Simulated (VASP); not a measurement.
# Gd: crystal structure

Gd, cubic, space group Fm3̄m (No. 225), a = 5.029 Å. This is the relaxed structure, by rev-vdW-DF2+U in VASP.

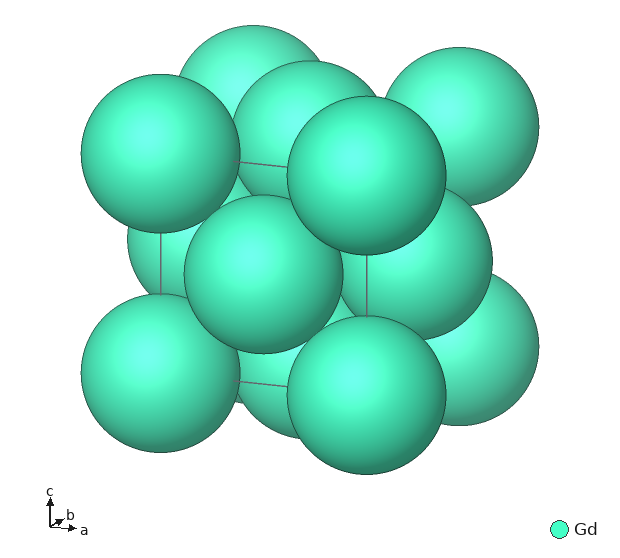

Balls are drawn so that nearest neighbours touch.

Each Gd has twelve Gd neighbours, 3.56 Å away, at the corners of a regular cuboctahedron.

The conventional cell holds 4 formula units in 127.2 Å³, which makes a density of 8.21 g/cm³. This is not the usual form of Gd, which has the space group P6₃/mmc.

Cost of the run (VASP, cell relaxation, rev-vdW-DF2+U, spin-polarised, Gd, 1 atom, k-mesh 8×8×8, cutoff 450 eV): 2 min of wall time on 4 MPI ranks of AMD EPYC 7R43 (Zen 3), shared host.
